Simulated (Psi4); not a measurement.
# SF2 (sulfur difluoride) at wB97M-V/def2-TZVP

Aim: the vertical singlet–triplet gap of SF2 (sulfur difluoride) at wB97M-V/def2-TZVP, from 2 runs. 

The results are computed with Psi4 1.11.

**What was measured.**

NIST CCCBDB quotes, for the gas: dipole moment 1.05 D.

The runs below are set against these values where they give the same quantity.

### Step 1. The system as given

SF2 has 3 atoms, charge 0, and is taken as a singlet. As SMILES, `FSF`. The coordinates come from a PBE0-D4/def2-TZVP relaxation.

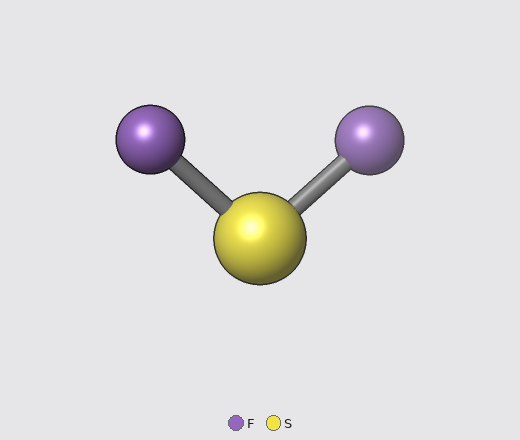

The structure, seen from a chosen angle (fluorine purple, sulfur yellow).

### Step 2. The energy at wB97M-V/def2-TZVP

Input file run_ase.py:

```python
import numpy as np
from ase.calculators.psi4 import Psi4
from ase import Atoms

mol = Atoms(['F', 'S', 'F'], positions=[
    [0.440140, 1.116450, 0.365400],
    [-0.601990, 0.126530, -0.315250],
    [0.161840, -1.242970, -0.050150],
])
calc = Psi4(atoms=mol, method='wb97m-v', basis='def2-TZVP', memory='2200MB', num_threads=1, charge=0, multiplicity=1, label='psi4-calc')
calc.psi4.set_options({'puream': True, 'e_convergence': 1e-09, 'd_convergence': 1e-08, 'scf_type': 'pk', 'dft_radial_points': 99, 'dft_spherical_points': 590})
mol.calc = calc

print(f'energy: {mol.get_potential_energy():.6f} eV')
```

Run with:

```
$ python run_ase.py
```

psi4-calc.dat:

```text
[...]
  Running in c1 symmetry.
[...]
  Nuclear repulsion =  113.601141047721853
[...]
  Multiplicity = 1
[...]
  Nalpha       = 17
  Nbeta        = 17
[...]
    Number of basis functions: 99
[...]
   @RKS iter   1:  -597.81620829803705   -2.69814e-01   4.27528e-03 ADIIS/DIIS
[...]
   @RKS iter  12:  -597.86688719687322   -1.02318e-12   1.52271e-09 DIIS
[...]
    Orbital Energies [Eh]
    ---------------------
    Doubly Occupied:
       1A    -89.323713     2A    -24.948402     3A    -24.948398
       4A     -8.239228     5A     -6.152993     6A     -6.148772
       7A     -6.135592     8A     -1.404269     9A     -1.363836
      10A     -0.861827    11A     -0.679745    12A     -0.641857
      13A     -0.626618    14A     -0.578286    15A     -0.559761
      16A     -0.534288    17A     -0.348541
[...]
  @RKS Final Energy:  -597.86688719687322
   => Energetics <=
    Nuclear Repulsion Energy =            113.6011410477218533
    One-Electron Energy =               -1053.8529779053833408
    Two-Electron Energy =                 377.5146547312328948
    DFT Exchange-Correlation Energy =     -35.2720058041199280
    Empirical Dispersion Energy =           0.0000000000000000
    VV10 Nonlocal Energy =                  0.1423007336752617
    Total Energy =                       -597.8668871968732219
[...]
 Multipole Moments:
 ------------------------------------------------------------------------------------
     Multipole            Electronic (a.u.)      Nuclear  (a.u.)        Total (a.u.)
 ------------------------------------------------------------------------------------
 L = 1.  Multiply by 2.5417464519 to convert [e a0] to [Debye]
 Dipole X            :          0.3970640           -0.7914226           -0.3943587
 Dipole Y            :         -0.0834639            0.1663427            0.0828787
 Dipole Z            :          0.2079346           -0.4144543           -0.2065197
 Magnitude           :                                                    0.4528113
[...]
```

On the terminal:

```text
energy: -16268.786659 eV
```

Wall time 87 s (1 thread of Intel Xeon at 2.50GHz (Skylake/Cascade Lake), shared host); peak memory 0.99 GiB.

### Step 3. The triplet

Input file f2s.py:

```python
import psi4

psi4.set_memory('2200 MB')
psi4.set_num_threads(1)
psi4.core.set_output_file('output.dat', False)

geom = psi4.geometry("""
0 3
F      0.83174406     2.10978473     0.69050593
S     -1.13759623     0.23910705    -0.59573616
F      0.30583328    -2.34887288    -0.09476977
units bohr
symmetry c1
no_reorient
no_com
""")

options = {'basis': 'def2-TZVP', 'reference': 'uks', 'puream': True, 'e_convergence': 1e-09, 'd_convergence': 1e-08, 'scf_type': 'pk', 'dft_radial_points': 99, 'dft_spherical_points': 590, 'maxiter': 100}
psi4.set_options(options)

e = psi4.energy("WB97M-V", molecule=geom)
print('E =', round(e, 9))
```

Run with:

```
$ python f2s.py
```

output.dat:

```text
[...]
  Running in c1 symmetry.
[...]
  Nuclear repulsion =  113.601141045020313
[...]
  Multiplicity = 3
[...]
  Nalpha       = 18
  Nbeta        = 16
[...]
    Number of basis functions: 99
[...]
   @UKS iter   1:  -597.70284499401305   -1.56450e-01   4.44283e-03 ADIIS/DIIS
[...]
   @UKS iter  12:  -597.76273060338099   -8.52651e-12   5.39261e-09 DIIS
[...]
   @S^2 Observed:                2.002982736E+00
[...]
    Orbital Energies [Eh]
    ---------------------
    Alpha Occupied:
       1A    -89.351231     2A    -24.950279     3A    -24.950268
       4A     -8.261063     5A     -6.173635     6A     -6.170995
       7A     -6.168400     8A     -1.415326     9A     -1.373162
      10A     -0.889344    11A     -0.698616    12A     -0.650839
      13A     -0.649596    14A     -0.593575    15A     -0.564250
      16A     -0.562554    17A     -0.395882    18A     -0.244746
    Alpha Virtual:
      19A      0.041415    20A      0.306571    21A      0.314417
      22A      0.330437    23A      0.394613    24A      0.406176
      25A      0.409304    26A      0.451647    27A      0.478996
[...]
  @UKS Final Energy:  -597.76273060338099
   => Energetics <=
    Nuclear Repulsion Energy =            113.6011410450203130
    One-Electron Energy =               -1053.4952494674598711
    Two-Electron Energy =                 377.2569409582854973
    DFT Exchange-Correlation Energy =     -35.2676797956020138
    Empirical Dispersion Energy =           0.0000000000000000
    VV10 Nonlocal Energy =                  0.1421166563749937
    Total Energy =                       -597.7627306033811010
[...]
 Multipole Moments:
 ------------------------------------------------------------------------------------
     Multipole            Electronic (a.u.)      Nuclear  (a.u.)        Total (a.u.)
 ------------------------------------------------------------------------------------
 L = 1.  Multiply by 2.5417464519 to convert [e a0] to [Debye]
 Dipole X            :          7.7381827           -7.9633436           -0.2251610
 Dipole Y            :         -1.6266049            1.6739194            0.0473145
 Dipole Z            :          4.0522391           -4.1701531           -0.1179140
 Magnitude           :                                                    0.2585340
[...]
```

Standard output:

```text
E = -597.762730603
```

Wall time 1.8 min (1 thread of Intel Xeon at 2.50GHz (Skylake/Cascade Lake), shared host); peak memory 0.97 GiB.

### Step 4. Summary of results

At wB97M-V/def2-TZVP:

| quantity | value |
| --- | --- |
| singlet: total energy | -597.86689 Eh |
| singlet: dipole moment | 1.15 D |
| singlet: HOMO energy | -9.48 eV |
| singlet: LUMO energy | 0.65 eV |
| singlet: HOMO–LUMO gap | 10.13 eV |
| triplet: total energy | -597.76273 Eh |
| triplet: dipole moment | 0.66 D |
| triplet: HOMO energy (highest over α and β) | -6.66 eV |
| triplet: LUMO energy (lowest over α and β) | -2.13 eV |
| triplet: ⟨S²⟩ | 2.003 |
| vertical energy of the triplet above the singlet | 2.834 eV |

**Reading.** At this shape the triplet lies 2.83 eV (65 kcal/mol) above the singlet. At wB97M-V/def2-TZVP: The measured dipole moment is 1.05 D (NIST CCCBDB); the computed value is 0.10 D (10 %) too high.
